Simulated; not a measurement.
## Run report: Al16Ga16As31S (charge +1), single-point calculation (part 1 of 3)

- system: Al16Ga16As31S (defect cell, 64 atoms in the cell, total charge +1)
- method: DFT PBE, scalar-relativistic, plane waves, PAW, spin-polarised

The structure derives from a Materials Project entry.

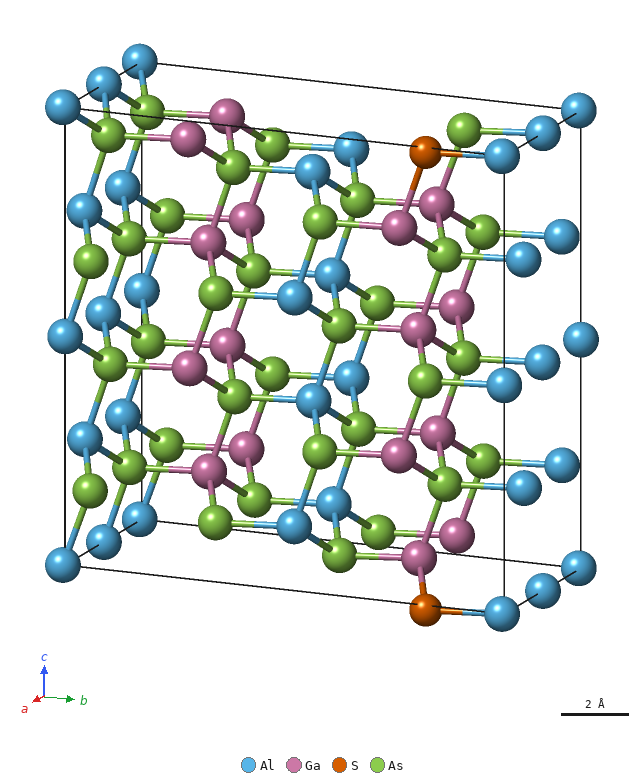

The structure as given in the input (ball-and-stick view of the cell of the calculation, seen slightly off an axis). An atom can appear more than once, as a periodic image.

Input:
```yaml
crystal:
  lattice:
    - [-8.022645, 0.0, 1.0e-06]
    - [2.005661, 1.157969, -13.091757]
    - [1.0e-06, -13.895629, 1.0e-06]
  atoms:
    - { symbol: Al, position: [0.6238712674, 0.4981251849, 0.8750987747] }
    - { symbol: Al, position: [0.125251882, 0.4994796048, 0.874843767] }
    - { symbol: Al, position: [0.3746511565, 0.4997718624, 0.6243383646] }
    - { symbol: Al, position: [0.2499130402, 0.0004675036, 0.7495282935] }
    - { symbol: Al, position: [0.8752829934, 0.5014684056, 0.6256412075] }
    - { symbol: Al, position: [0.7496302972, 0.0005564787, 0.7494530061] }
    - { symbol: Al, position: [0.1251540845, 0.4995742072, 0.3746183622] }
    - { symbol: Al, position: [-0.0003878386, 0.0004328149, 0.4997086289] }
    - { symbol: Al, position: [0.6245051553, 0.5005258808, 0.3751275121] }
    - { symbol: Al, position: [0.4998240617, -0.0001050574, 0.4998078627] }
    - { symbol: Al, position: [0.8749876343, 0.5002510018, 0.1255990271] }
    - { symbol: Al, position: [0.7498003637, 0.0018274247, 0.2504077383] }
    - { symbol: Al, position: [0.3755209706, 0.5029590844, 0.12479174] }
    - { symbol: Al, position: [0.250252699, 0.0011439183, 0.2502087518] }
    - { symbol: Al, position: [0.4998063712, 0.0012736541, 0.0006230404] }
    - { symbol: Al, position: [-0.0012540964, -0.0047747991, -0.0003725372], spin: 0.2 }
    - { symbol: Ga, position: [0.8140239964, 0.2483024533, 0.9382247582] }
    - { symbol: Ga, position: [0.3112526108, 0.2489169585, 0.9383047513] }
    - { symbol: Ga, position: [0.5630231091, 0.2501648961, 0.6876762207] }
    - { symbol: Ga, position: [0.4372676249, 0.7480374906, 0.8116747883] }
    - { symbol: Ga, position: [0.0627733228, 0.2502620987, 0.6874377629] }
    - { symbol: Ga, position: [0.9378455409, 0.7506095877, 0.810806958], spin: 0.2 }
    - { symbol: Ga, position: [0.3127431455, 0.2500728226, 0.4375812719] }
    - { symbol: Ga, position: [0.1873123996, 0.749847178, 0.5624093116] }
    - { symbol: Ga, position: [0.8131919384, 0.2511040919, 0.4382130037] }
    - { symbol: Ga, position: [0.6884378472, 0.7502465188, 0.56254865] }
    - { symbol: Ga, position: [0.0634097051, 0.2496560694, 0.1865572785] }
    - { symbol: Ga, position: [0.9374521866, 0.7495479919, 0.3134448665] }
    - { symbol: Ga, position: [0.5624830569, 0.2517404497, 0.1879109182] }
    - { symbol: Ga, position: [0.4382421319, 0.7509002966, 0.3122673712] }
    - { symbol: Ga, position: [0.6846010377, 0.7514111268, 0.0641073154], spin: 0.2 }
    - { symbol: Ga, position: [0.1921138455, 0.751540045, 0.064106193], spin: 0.2 }
    - { symbol: S, position: [0.9540929782, 0.8136132705, 0.9840928143], spin: 0.2 }
    - { symbol: As, position: [0.4540258695, 0.8142383569, 0.9823052677] }
    - { symbol: As, position: [0.7028495467, 0.8134101972, 0.7350087915] }
    - { symbol: As, position: [0.5786172945, 0.3104767618, 0.8599723606] }
    - { symbol: As, position: [0.204475227, 0.8131388085, 0.7349228031] }
    - { symbol: As, position: [0.0784264775, 0.3123047139, 0.8593207367] }
    - { symbol: As, position: [0.4536850147, 0.8127762506, 0.4846684587] }
    - { symbol: As, position: [0.328729176, 0.3127798639, 0.6092346863] }
    - { symbol: As, position: [0.9537852083, 0.8132600815, 0.484563102] }
    - { symbol: As, position: [0.8290105063, 0.3141962637, 0.6101153958] }
    - { symbol: As, position: [0.2020006295, 0.8140613517, 0.2346847795] }
    - { symbol: As, position: [0.0786454569, 0.3121556345, 0.3585563936] }
    - { symbol: As, position: [0.7059755322, 0.8146419568, 0.234679148] }
    - { symbol: As, position: [0.5786841611, 0.3135234365, 0.3596064951] }
    - { symbol: As, position: [0.8288030181, 0.3130281497, 0.1091401121] }
    - { symbol: As, position: [0.3289894399, 0.315066632, 0.1088614155] }
    - { symbol: As, position: [0.7662455978, 0.0590101172, 0.9218905445] }
    - { symbol: As, position: [0.2627555385, 0.0594239736, 0.9218801347] }
    - { symbol: As, position: [0.5151457644, 0.0619954383, 0.6714231453] }
    - { symbol: As, position: [0.3904236882, 0.5603588033, 0.7964045478] }
    - { symbol: As, position: [0.0151415474, 0.0619042713, 0.6714942773] }
    - { symbol: As, position: [0.8900522927, 0.5625271511, 0.7987582525] }
    - { symbol: As, position: [0.2653762552, 0.0619538004, 0.4217759054] }
    - { symbol: As, position: [0.1402282297, 0.5616660657, 0.5464412992] }
    - { symbol: As, position: [0.7652141358, 0.0627235896, 0.4220544592] }
    - { symbol: As, position: [0.6404332726, 0.5621646678, 0.5469319194] }
    - { symbol: As, position: [0.014933731, 0.0599412281, 0.1700638256] }
    - { symbol: As, position: [0.8903078777, 0.5616790815, 0.2969204106] }
    - { symbol: As, position: [0.515167964, 0.0630826186, 0.1718128958] }
    - { symbol: As, position: [0.3904733902, 0.5626708456, 0.2965502443] }
    - { symbol: As, position: [0.6429528723, 0.5632877939, 0.0458700807] }
    - { symbol: As, position: [0.13858613, 0.5636144597, 0.04587109] }
magnetization:
  spin_polarized: true
total_charge: 1
basis:
  ecutwfc: 420
  fft_grid_basis: typed
kpoints:
  mp_grid: { grid: [2, 1, 1] }
hamiltonian:
  xc: pbe
  pseudopotentials: { kind: paw }
scf:
  occupations: { method: gaussian, width: 0.05 }
output:
  forces: true
  stress: false
  eigenvalues: true
  bader: true
  write_density: true
  volumetric_format: npy
  populations: true
```

Run on 8 threads of Intel Xeon @ 2.50GHz (Skylake/Cascade Lake), 189 GiB of memory available, shared host.

Command:
```bash
dft run input.yaml --threads 8 --pin off --max-ram 16384MiB --backend cpu --events-out ev --progress --plain --runs-dir out
```

The program's output:
```
Engine: dft, x86_64-unknown-linux-gnu
Pseudopotentials: kind: paw
Pseudopotential: Al, paw, valence charge 3, recommended cutoff 420 eV (normal), Al.paw
Pseudopotential: Ga, paw, valence charge 13, recommended cutoff 420 eV (normal), Ga.paw
Pseudopotential: S, paw, valence charge 6, recommended cutoff 420 eV (normal), S.paw
Pseudopotential: As, paw, valence charge 15, recommended cutoff 420 eV (normal), As.paw
Functional definition: PBE
  parameter kappa = 0.804
  parameter beta = 0.06672455060314922
  exchange = pbe_x(kappa = kappa, mu = beta*pi^2/3)
  correlation = pbe_c(beta = beta)
Crystal: 64 atoms, lattice volume = 1459.465 Å³
Basis set: ecut = 420 eV, 28541 PW (Γ), exchange–correlation on 108×180×192 points (8 copies of the dense FFT grid, shifted against one another)
Bands: 437, of which v1, the nominal top of the filled ones, is band 363 counted from 1 (362 counted from 0)
Symmetry: 1 space group operations
Space group: P1 (ITA 1), of the structure as read, at distance tolerance 1.1e-4 Å
Magnetic group: BNS 1.1 (UNI 1), of the structure as read, at distance tolerance 1.1e-4 Å
k-points: 2
Non-local potential: Al, projectors of the file, l = 0: 2, l = 1: 2, l = 2: 1
Non-local potential: Ga, projectors of the file, l = 0: 2, l = 1: 2, l = 2: 3, l = 3: 1
Non-local potential: S, projectors of the file, l = 0: 2, l = 1: 2, l = 2: 2
Non-local potential: As, projectors of the file, l = 0: 2, l = 1: 2, l = 2: 3, l = 3: 1
PAW form: soft (Blöchl's): semilocal exchange-correlation on the pseudo side does not see the compensation charge
PAW one-centre angular grid: Al, 110 points (default); XC on 64 Gauss nodes
PAW one-centre angular grid: Ga, 590 points (default); XC on 64 Gauss nodes
PAW one-centre angular grid: S, 110 points (default); XC on 64 Gauss nodes
PAW one-centre angular grid: As, 590 points (default); XC on 64 Gauss nodes
Initial density: superposition of atomic densities (chi_scale 0.1, normalization cell, long waves kept (reshape's long-wave potential 0.28 eV rms))
Starting moments: Σ|m| = 1 μB on 5 of 64 sites
Initial wavefunctions: pseudopotential atomic-orbital guess
Functional: x = pbe(κ = 0.804, μ = 0.2195149727645171), c = pbe(β = 0.06672455060314922)
SCF iter   1: F=—  HF=-220612.901219 eV  |F-HF|=—  |Δ(HF+E_count)|=         —  Δρ=2.06e-2 (↑2.03e-2 ↓2.06e-2)  dr2=3.90e1  dr2_m=2.48e-1  M=0.000 μB ∫|m|=0.127 μB  β_m=0.30  ethr=3.10e-3  ⟨swp⟩=6.0  Hψ=6535  notcnv=0  defer=10
preconditioner: auto → Resta (q_TF=auto, 2.429 Å⁻¹)  ε∞=3.6  [insulator: Δε(μ)=0.938 eV  Ē_g=12.238 eV  σ=0.050 eV  W_gap=1.00  n_scr=358 (ndim 8)  ℏωp=19.8 eV  f_vac=0.000  D(μ)=0.00/eV (n_scr^D=0)  ε∞_Penn≈3.6]
spin=Collinear: Resta preconditioning applied to the charge; magnetization (m = ρ↑ − ρ↓) channel mixes plain (no charge-response kernel on spin).
SCF iter   2: F=—  HF=-220607.468356 eV  |F-HF|=—  |Δ(HF+E_count)|=    5.43e0  Δρ=1.51e-2 (↑1.46e-2 ↓1.51e-2)  dr2=1.69e1  dr2_m=1.25e-1  M=0.000 μB ∫|m|=0.098 μB  β_m=0.30  ethr=3.10e-3  ⟨swp⟩=2.5  Hψ=2054  notcnv=0  defer=258
SCF iter   3: F=—  HF=-220603.856775 eV  |F-HF|=—  |Δ(HF+E_count)|=    3.61e0  Δρ=5.63e-3 (↑5.23e-3 ↓5.63e-3)  dr2=1.92e0  dr2_m=6.26e-2  M=0.000 μB ∫|m|=0.079 μB  β_m=0.30  ethr=2.32e-3  ⟨swp⟩=4.0  Hψ=4079  notcnv=0  defer=274
SCF iter   4: F=—  HF=-220603.684001 eV  |F-HF|=—  |Δ(HF+E_count)|=   1.73e-1  Δρ=2.46e-3 (↑2.46e-3 ↓2.00e-3)  dr2=1.92e-1  dr2_m=3.11e-2  M=0.000 μB ∫|m|=0.059 μB  β_m=0.30  ethr=2.64e-4  ⟨swp⟩=4.5  Hψ=2366  notcnv=0  defer=274
SCF iter   5: F=—  HF=-220603.693230 eV  |F-HF|=—  |Δ(HF+E_count)|=   9.23e-3  Δρ=1.66e-3 (↑1.66e-3 ↓1.50e-3)  dr2=8.32e-2  dr2_m=1.56e-2  M=0.000 μB ∫|m|=0.047 μB  β_m=0.30  ethr=2.65e-5  ⟨swp⟩=2.0  Hψ=2270  notcnv=0  defer=276
SCF iter   6: F=—  HF=-220603.733888 eV  |F-HF|=—  |Δ(HF+E_count)|=   4.07e-2  Δρ=8.97e-4 (↑7.83e-4 ↓8.97e-4)  dr2=8.95e-3  dr2_m=7.77e-3  M=0.000 μB ∫|m|=0.035 μB  β_m=0.30  ethr=1.15e-5  ⟨swp⟩=2.0  Hψ=2310  notcnv=0  defer=276
SCF iter   7: F=—  HF=-220603.742006 eV  |F-HF|=—  |Δ(HF+E_count)|=   8.12e-3  Δρ=5.98e-4 (↑5.98e-4 ↓5.67e-4)  dr2=2.17e-3  dr2_m=3.88e-3  M=0.000 μB ∫|m|=0.027 μB  β_m=0.30  ethr=1.23e-6  ⟨swp⟩=2.0  Hψ=2922  notcnv=0  defer=276
Mixer restart at iter 7: flushing history
spin-set hold released at iteration 7 (site moments contracting): the magnetisation degrees of freedom join the quasi-Newton model from the next iteration; the mixer history was flushed
SCF iter   8: F=—  HF=-220603.743401 eV  |F-HF|=—  |Δ(HF+E_count)|=   1.39e-3  Δρ=4.23e-4 (↑4.23e-4 ↓4.11e-4)  dr2=1.32e-3  dr2_m=1.94e-3  M=0.000 μB ∫|m|=0.021 μB  β_m=0.65  ethr=3.00e-7  ⟨swp⟩=1.8  Hψ=1487  notcnv=0  defer=276
SCF iter   9: F=—  HF=-220603.746021 eV  |F-HF|=—  |Δ(HF+E_count)|=   2.62e-3  Δρ=4.64e-5 (↑4.35e-5 ↓4.64e-5)  dr2=1.08e-4  dr2_m=1.62e-6  M=0.000 μB ∫|m|=0.004 μB  β_m=0.63  ethr=1.82e-7  ⟨swp⟩=2.0  Hψ=2142  notcnv=0  defer=276
SCF iter  10: F=—  HF=-220603.746127 eV  |F-HF|=—  |Δ(HF+E_count)|=   1.06e-4  Δρ=2.37e-5 (↑2.37e-5 ↓2.15e-5)  dr2=3.86e-5  dr2_m=1.18e-6  M=0.000 μB ∫|m|=0.002 μB  β_m=0.80  ethr=1.48e-8  ⟨swp⟩=2.0  Hψ=2295  notcnv=0  defer=276
SCF iter  11: F=—  HF=-220603.745664 eV  |F-HF|=—  |Δ(HF+E_count)|=   4.64e-4  Δρ=9.28e-6 (↑8.95e-6 ↓9.28e-6)  dr2=1.17e-5  dr2_m=6.76e-8  M=0.000 μB ∫|m|=0.001 μB  β_m=0.72  ethr=5.31e-9  ⟨swp⟩=2.0  Hψ=3060  notcnv=0  defer=276
SCF iter  12: F=—  HF=-220603.745673 eV  |F-HF|=—  |Δ(HF+E_count)|=   9.78e-6  Δρ=2.23e-6 (↑2.23e-6 ↓2.15e-6)  dr2=4.82e-7  dr2_m=3.23e-9  M=0.000 μB ∫|m|=0.000 μB  β_m=0.81  ethr=1.61e-9  ⟨swp⟩=2.0  Hψ=2922  notcnv=0  defer=276
SCF iter  13: F=—  HF=-220603.745674 eV  |F-HF|=—  |Δ(HF+E_count)|=   7.55e-7  Δρ=6.84e-7 (↑6.77e-7 ↓6.84e-7)  dr2=3.16e-8  dr2_m=1.69e-9  M=0.000 μB ∫|m|=0.000 μB  β_m=0.91  ethr=1.38e-11  ⟨swp⟩=11.8  Hψ=9355  notcnv=0
SCF iter  14: F=-220603.745674 eV  HF=-220603.745674 eV  |F-HF|=1.07e-8  |Δ(HF+E_count)|=   2.92e-8  Δρ=2.84e-7 (↑2.78e-7 ↓2.84e-7)  dr2=9.31e-9  dr2_m=1.77e-10  M=0.000 μB ∫|m|=0.000 μB  ethr=4.35e-12  ⟨swp⟩=3.2  Hψ=4944  notcnv=0
SCF 1 converged in 14 iterations: F = -220603.745674 eV  dr2 = 9.31e-9
  greatest PAW one-centre occupation: 0.999 electrons in one spin orbital (limit 2), on the As atom at site 33 (counted from 0), in its partial waves of l = 2
```

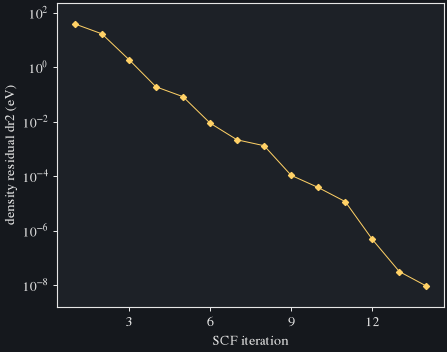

Convergence of the self-consistent field: density residual dr2 against the SCF iteration. The residual falls at every step.

```
WARN: the starting moments were not kept: the SCF closed with an absolute magnetisation of 4.3e-5 μB, where they sum to 1 μB in size (5 sites). That is at most 0.1 of that sum. Measured as dr2_m measures the in/out step, that magnetisation stands 3.0e-11 eV from none, at or under the dr2_threshold of 1.0e-7 eV: it is no larger than a step whose dr2_m would equal this threshold. The system may hold no moment; this SCF shows only that its start led to no more than that. To try another start: raise the starting moments (crystal.atoms[].spin, magnetization.per_species, magnetization.initial_magnetization, or on a non-collinear deck that types none of these the spinor_matrix: blocks that start its atoms; where the total moment is fixed, keep their sum and leave initial_magnetization as it is; typed ones take the place of any that the run laid by itself, positive ones on a crystal's lanthanoids without a Hubbard term where scf.initial_density.shell_occupations: [] is typed) or, if the notice of its spin-set hold's release reads "site moments contracting" or "site moments show no strong build", lengthen the hold (scf.mixing.spin_hold: { on: { confirm: 4 } }). Each may lead to a state that holds a moment. A second SCF, from the converged charge density, with the starting moments and any scf.initial_density.shell_occupations laid on it anew, would have followed, and was not run: the deck does not ask for one (magnetization.retry_lost_moments is false, the default). To let it run, set magnetization.retry_lost_moments: true and run the deck again, where that key's refused combinations let it; where memory then withholds it, that run's warning says so.
SCF converged after 14 iterations
Magnetization: 0.0000 μB (363.0000 up, 363.0000 down)
Absolute magnetization: 0.0000 μB (∫|ρ↑−ρ↓|, with the PAW one-centre terms)
Spin contamination: 0.0000 ħ² per cell (⟨S²⟩ above its minimum at these occupations)
```

The run behind this (64 atoms in its input) took 6.1 min on 8 threads of Intel Xeon at 2.5 GHz (Skylake/Cascade Lake). The machine was shared, and the program was a development build.
